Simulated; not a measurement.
# C2H5F3OZr: a spread of methods and bases

Aim: run C2H5F3OZr under a spread of inputs, and see what each costs and gives.

Computed with an electronic-structure code, Gaussian basis. Level: the settings change from run to run.

## 1. The geometry

The structure was relaxed beforehand with PBE0-D4 in a triple-zeta def2 set. Zr takes a core potential in def2 sets; no spin-orbit term is included.

12 atoms, charge 0, spin multiplicity 1.

Atoms are counted from 1 here; the program's logs count them from 0.

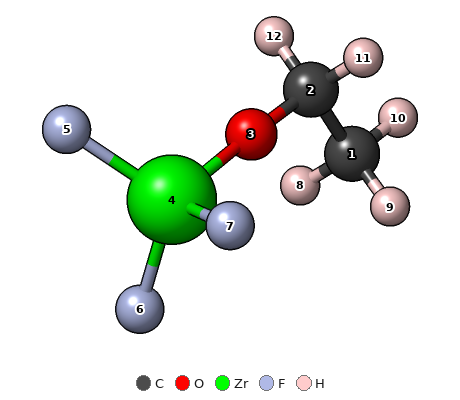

The geometry (carbon dark grey, oxygen red, zirconium green, fluorine light blue, hydrogen pink); atoms are numbered from 1 in the order of the file.

## 2. revPBE0/def2-TZVPP

This run has multiplicity 3, coordinates scaled by 1.05, D3(BJ) dispersion.

in.yaml reads:

```yaml
crystal:
  periodic: [false, false, false]
  atoms:
    - {symbol: C, position_ang: [0.515599, -1.880986, 0.257902]}
    - {symbol: C, position_ang: [0.172530, -0.863560, -0.909510]}
    - {symbol: O, position_ang: [-0.144045, 0.472872, -0.376808]}
    - {symbol: Zr, position_ang: [-0.566521, 2.236018, 0.429505]}
    - {symbol: F, position_ang: [-2.113382, 3.054906, -0.546966]}
    - {symbol: F, position_ang: [-1.043589, 1.978131, 2.358798]}
    - {symbol: F, position_ang: [1.038893, 3.427100, 0.284127]}
    - {symbol: H, position_ang: [-0.370385, -1.987885, 0.977878]}
    - {symbol: H, position_ang: [1.427538, -1.523414, 0.854107]}
    - {symbol: H, position_ang: [0.753474, -2.915152, -0.177857]}
    - {symbol: H, position_ang: [1.060573, -0.763704, -1.633607]}
    - {symbol: H, position_ang: [-0.730684, -1.234327, -1.517567]}
basis:
  gaussian: {orbitals: def2-TZVPP}
magnetization: {spin_polarized: true, initial_magnetization: 2}
hamiltonian: {xc: {name: revPBE0}, dispersion: d3bj}
```

Command:

```console
$ dft run in.yaml --threads 4 --pin off --events-out ev --progress --plain --max-ram 11315MiB
```

Output:

```text
Functional definition: revPBE0
  name "revPBE0"
  cite "Zhang & Yang, Phys. Rev. Lett. 80, 890 (1998) doi:10.1103/PhysRevLett.80.890"
  cite "Adamo & Barone, J. Chem. Phys. 110, 6158 (1999) doi:10.1063/1.478522"
  cite "Perdew, Burke & Ernzerhof, Phys. Rev. Lett. 77, 3865 (1996) doi:10.1103/PhysRevLett.77.3865"
  parameter a = 0.25
  parameter kappa = 1.245
  parameter beta = 0.06672455060314922
  exchange = (1 - a)*pbe_x(kappa = kappa, mu = beta*pi^2/3) + a*exact_x
  correlation = pbe_c(beta = beta)
1664 factors; their error is unknown
mean field evaluation 1: about -13622.6954 eV, gradient 5.8e1 eV
mean field evaluation 2: about -13578.4540 eV, gradient 1.3e2 eV
mean field evaluation 4: about -13634.4624 eV, gradient 9.9e0 eV
mean field evaluation 8: about -13635.0527 eV, gradient 8.7e-1 eV
mean field evaluation 16: about -13635.2620 eV, gradient 1.9e-1 eV
mean field evaluation 32: about -13635.4566 eV, gradient 8.6e-4 eV
mean field evaluation 64: about -13635.3586 eV, gradient 3.3e-1 eV
mean field -13635.45873875 eV, -501.0938662030 hartree, gradient 2.8e-6 eV, S^2 2.006724; 12 other end points of the search recorded, 0 dependent functions left out
reference -13635.45882655 eV, -501.0938694296 hartree; 33, 31 occupied and 279, 281 virtual orbitals, 1664 factors
Total energy: -13635.89947656 eV, -501.1100630191 hartree
```

Run time: 1.8 min. Hardware: 4 threads of Arm Neoverse V1, shared host; peak memory 1.8 GiB.

⟨S²⟩ 2.007.

## 3. CCSD/def2-SVP

This run has atoms shaken by 0.08 Å.

in.yaml reads:

```yaml
crystal:
  periodic: [false, false, false]
  atoms:
    - {symbol: C, position_ang: [0.452830, -1.750819, 0.226598]}
    - {symbol: C, position_ang: [0.043789, -0.725515, -0.837491]}
    - {symbol: O, position_ang: [-0.103022, 0.450044, -0.334074]}
    - {symbol: Zr, position_ang: [-0.612821, 2.115242, 0.467190]}
    - {symbol: F, position_ang: [-1.903167, 2.890684, -0.641767]}
    - {symbol: F, position_ang: [-1.026017, 1.977450, 2.390467]}
    - {symbol: F, position_ang: [1.019481, 3.321177, 0.283587]}
    - {symbol: H, position_ang: [-0.344515, -1.894053, 0.711995]}
    - {symbol: H, position_ang: [1.398033, -1.397842, 0.816555]}
    - {symbol: H, position_ang: [0.705653, -2.735210, -0.175701]}
    - {symbol: H, position_ang: [1.103895, -0.812250, -1.509096]}
    - {symbol: H, position_ang: [-0.779681, -1.191459, -1.409181]}
basis:
  gaussian: {orbitals: def2-SVP}
hamiltonian: {xc: {name: HF}}
correlation: {method: ccsd}
```

Same command.

Output (excerpt; [...] marks lines left out):

```text
Functional definition: HF
  name "HF"
  cite "Fock, Z. Phys. 61, 126 (1930) doi:10.1007/BF01340294"
  parent pbe
[...]
1387 factors; integrals over basis functions are off by at most 1.1e-3 eV
[...]
mean field -13558.05988713 eV, -498.2495108690 hartree, gradient 1.6e-6 eV, S^2 0.000000; 0 other end points of the search recorded, 0 dependent functions left out
6 core orbitals not correlated: weight in the atoms' cores, before any rotation towards them, 1.000 or more for the frozen orbitals, at most 0.000 for the correlated occupied ones
reference -13558.05988713 eV, -498.2495108690 hartree; 26, 26 occupied and 108, 108 virtual orbitals, 1387 factors
second order -34.82766046 eV of doubles, -0.00000000 eV of singles
cycle   1  -34.37396402 eV  change    4.5e-1 eV  update   1.9e-1
[...]
cycle   9  -35.56762908 eV  change    2.1e-5 eV  update   5.3e-5
Total energy: -13593.62751621 eV, -499.5565971290 hartree
```

Run time: 18 s. Hardware: 4 threads of Arm Neoverse V1, shared host; peak memory 1.4 GiB.

T1 0.018.

## 4. revPBE/ANO-RCC-VTZP

Options: atoms shaken by 0.15 Å, D3(BJ) dispersion, the search for lower states set to off.

in.yaml reads:

```yaml
crystal:
  periodic: [false, false, false]
  atoms:
    - {symbol: C, position_ang: [0.536950, -1.657851, 0.443709]}
    - {symbol: C, position_ang: [0.006893, -0.887125, -0.965119]}
    - {symbol: O, position_ang: [-0.193517, 0.553503, -0.699781]}
    - {symbol: Zr, position_ang: [-0.500634, 2.306132, 0.167948]}
    - {symbol: F, position_ang: [-2.021567, 3.068174, -0.773564]}
    - {symbol: F, position_ang: [-1.044983, 2.223368, 1.927243]}
    - {symbol: F, position_ang: [0.901448, 3.256651, 0.380165]}
    - {symbol: H, position_ang: [-0.229421, -2.042175, 1.063049]}
    - {symbol: H, position_ang: [1.440444, -1.337425, 0.890589]}
    - {symbol: H, position_ang: [0.486893, -2.753011, -0.310637]}
    - {symbol: H, position_ang: [1.065662, -1.019893, -1.545565]}
    - {symbol: H, position_ang: [-0.531237, -1.409866, -1.395430]}
basis:
  gaussian: {orbitals: ANO-RCC-VTZP}
hamiltonian: {xc: {name: revPBE}, dispersion: d3bj}
scf: {lower_state_search: off}
```

Same command.

Output (excerpt; [...] marks lines left out):

```text
Functional definition: revPBE
  name "revPBE"
  cite "Zhang & Yang, Phys. Rev. Lett. 80, 890 (1998) doi:10.1103/PhysRevLett.80.890"
  cite "Perdew, Burke & Ernzerhof, Phys. Rev. Lett. 77, 3865 (1996) doi:10.1103/PhysRevLett.77.3865"
[...]
2145 factors; their error is unknown
[...]
mean field -110280.39776850 eV, -4052.7298672539 hartree, gradient 2.2e-6 eV, S^2 0.000000; 0 other end points of the search recorded, 0 dependent functions left out
reference -110280.39788246 eV, -4052.7298714421 hartree; 46, 46 occupied and 272, 272 virtual orbitals, 2145 factors
Total energy: -110280.92106723 eV, -4052.7490981275 hartree
Relativity: scalar
Checks for a lower state left out: stability, starts, cluster_reference, orbital_swaps, neighbouring_geometries, increment
```

Wall time 7.5 s (4 threads of Arm Neoverse V1, shared host); peak memory 0.86 GiB.

## 5. wB97X-V/STO-3G

Set apart from the defaults: the search for lower states set to off.

in.yaml reads:

```yaml
crystal:
  periodic: [false, false, false]
  atoms:
    - {symbol: C, position_ang: [0.491046, -1.791415, 0.245621]}
    - {symbol: C, position_ang: [0.164314, -0.822438, -0.866200]}
    - {symbol: O, position_ang: [-0.137186, 0.450354, -0.358865]}
    - {symbol: Zr, position_ang: [-0.539544, 2.129541, 0.409052]}
    - {symbol: F, position_ang: [-2.012745, 2.909434, -0.520920]}
    - {symbol: F, position_ang: [-0.993895, 1.883934, 2.246474]}
    - {symbol: F, position_ang: [0.989422, 3.263905, 0.270597]}
    - {symbol: H, position_ang: [-0.352747, -1.893224, 0.931312]}
    - {symbol: H, position_ang: [1.359560, -1.450870, 0.813435]}
    - {symbol: H, position_ang: [0.717595, -2.776335, -0.169388]}
    - {symbol: H, position_ang: [1.010069, -0.727337, -1.555816]}
    - {symbol: H, position_ang: [-0.695890, -1.175550, -1.445302]}
basis:
  gaussian: {orbitals: STO-3G}
hamiltonian: {xc: {name: wB97X-V}}
scf: {lower_state_search: off}
```

The command is unchanged.

Output (excerpt; [...] marks lines left out):

```text
Functional definition: wB97X-V
  name "wB97X-V"
  cite "Mardirossian & Head-Gordon, Phys. Chem. Chem. Phys. 16, 9904 (2014) doi:10.1039/C3CP54374A"
  cite "Becke, J. Chem. Phys. 107, 8554 (1997) doi:10.1063/1.475007"
  cite "Vydrov & Van Voorhis, J. Chem. Phys. 133, 244103 (2010) doi:10.1063/1.3521275"
[...]
      + integral(e_c_pw_opposite_spin*poly(b97_u_opposite, cos0, cos1)) + vv10(b, c)
[...]
839 factors; integrals over basis functions are off by at most 5.9e-5 eV
225 factors; integrals over basis functions are off by at most 1.3e-6 eV
[...]
mean field -107555.71157071 eV, -3952.5994963439 hartree, gradient 2.0e-6 eV, S^2 0.000000; 0 other end points of the search recorded, 0 dependent functions left out
reference -107555.71156934 eV, -3952.5994962936 hartree; 46, 46 occupied and 16, 16 virtual orbitals, 839 factors
Total energy: -107555.71156934 eV, -3952.5994962936 hartree
Checks for a lower state left out: stability, starts, cluster_reference, orbital_swaps, neighbouring_geometries, increment
```

Run time: 3.3 s. Hardware: 4 threads of Arm Neoverse V1, shared host.

## 6. revPBE0/def2-SVPD

Set apart from the defaults: coordinates scaled by 0.96, a grid of angular degree 47, the search for lower states set to off.

in.yaml reads:

```yaml
crystal:
  periodic: [false, false, false]
  atoms:
    - {symbol: C, position_ang: [0.471404, -1.719758, 0.235796]}
    - {symbol: C, position_ang: [0.157741, -0.789541, -0.831552]}
    - {symbol: O, position_ang: [-0.131698, 0.432340, -0.344511]}
    - {symbol: Zr, position_ang: [-0.517962, 2.044360, 0.392690]}
    - {symbol: F, position_ang: [-1.932235, 2.793057, -0.500083]}
    - {symbol: F, position_ang: [-0.954139, 1.808577, 2.156615]}
    - {symbol: F, position_ang: [0.949845, 3.133348, 0.259773]}
    - {symbol: H, position_ang: [-0.338637, -1.817495, 0.894060]}
    - {symbol: H, position_ang: [1.305178, -1.392835, 0.780898]}
    - {symbol: H, position_ang: [0.688891, -2.665282, -0.162612]}
    - {symbol: H, position_ang: [0.969666, -0.698243, -1.493583]}
    - {symbol: H, position_ang: [-0.668054, -1.128528, -1.387490]}
basis:
  gaussian: {orbitals: def2-SVPD, final_grid: {core_spheres: 20, valence_spheres: 16, degree: 47}}
hamiltonian: {xc: {name: revPBE0}}
scf: {lower_state_search: off}
output: {forces: true}
```

Launched as before.

Output (excerpt; [...] marks lines left out):

```text
Functional definition: revPBE0
  name "revPBE0"
  cite "Zhang & Yang, Phys. Rev. Lett. 80, 890 (1998) doi:10.1103/PhysRevLett.80.890"
  cite "Adamo & Barone, J. Chem. Phys. 110, 6158 (1999) doi:10.1063/1.478522"
  cite "Perdew, Burke & Ernzerhof, Phys. Rev. Lett. 77, 3865 (1996) doi:10.1103/PhysRevLett.77.3865"
[...]
1754 factors; their error is unknown
[...]
mean field -13626.95112719 eV, -500.7812172450 hartree, gradient 1.2e-6 eV, S^2 0.000000; 0 other end points of the search recorded, 0 dependent functions left out
[...]
reference -13626.95118380 eV, -500.7812193253 hartree; 32, 32 occupied and 174, 174 virtual orbitals, 1754 factors
Total energy: -13626.95118380 eV, -500.7812193253 hartree
Atom 0 at     0.471404    -1.719758     0.235796 Å, force     0.116843    -0.411605     0.162122 eV/Å
[...]
Atom 4 at    -1.932235     2.793057    -0.500083 Å, force    -2.545801     1.330595    -1.617973 eV/Å
Atom 5 at    -0.954139     1.808577     2.156615 Å, force    -0.783008    -0.441225     3.173275 eV/Å
Atom 6 at     0.949845     3.133348     0.259773 Å, force     2.649009     1.944067    -0.248376 eV/Å
Atom 7 at    -0.338637    -1.817495     0.894060 Å, force    -1.515254    -0.230646     1.276049 eV/Å
Atom 8 at     1.305178    -1.392835     0.780898 Å, force     1.587697     0.572793     1.063875 eV/Å
Atom 9 at     0.688891    -2.665282    -0.162612 Å, force     0.425153    -1.816161    -0.666850 eV/Å
Atom 10 at     0.969666    -0.698243    -1.493583 Å, force     1.526946     0.059141    -1.361740 eV/Å
Atom 11 at    -0.668054    -1.128528    -1.387490 Å, force    -1.509956    -0.738025    -1.164200 eV/Å
Dipole moment:     0.133901    -0.562616    -0.208616 e Å
Checks for a lower state left out: stability, starts, cluster_reference, orbital_swaps, neighbouring_geometries, increment
```

Wall time 5.5 s (4 threads of Arm Neoverse V1, shared host).

Largest force 3.298 eV/Å, dipole 2.95 D.

(Part 1 of 2 ends here.)
